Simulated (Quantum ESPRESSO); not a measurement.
# Bands of GaP along high-symmetry lines

GaP, hexagonal, space group P6₃mc (No. 186); a = 3.842 Å and c = 6.333 Å. The bands below were taken from an LDA calculation by Quantum ESPRESSO (a plane-wave cutoff of 1415 eV). Dots are the computed points. Zero is the top of the valence band.

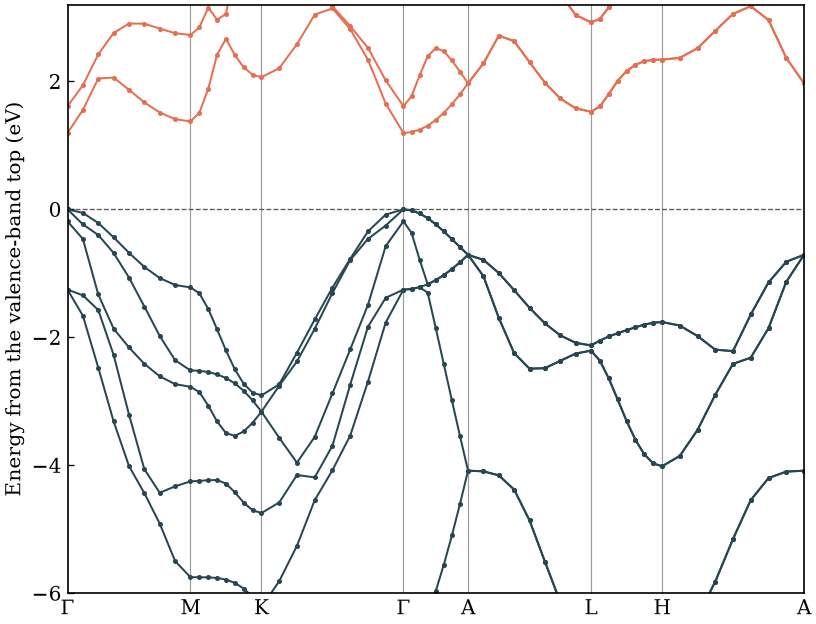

Both band edges lie at Γ on this path. The smallest gap on the path, 1.19 eV, is a vertical one to within 0.01 eV. LDA as a rule gives too small a gap, so the measured one is probably larger.

Wall times in the study that this comes from, which may hold more runs than are used here (Quantum ESPRESSO's pw.x, LDA, GaP, 4 atoms, cutoff 104 Ry), all on 4 MPI ranks of Arm Neoverse V1, shared host:

| run | k-mesh | wall time |
| --- | --- | --- |
| SCF | 6×6×4 | 36 s |
| bands at fixed density | – | 24 s |

Each time is that of one step. Some steps read the files of earlier runs, which need not all be listed here.

[This study's Quantum ESPRESSO runs used version 7.5.]
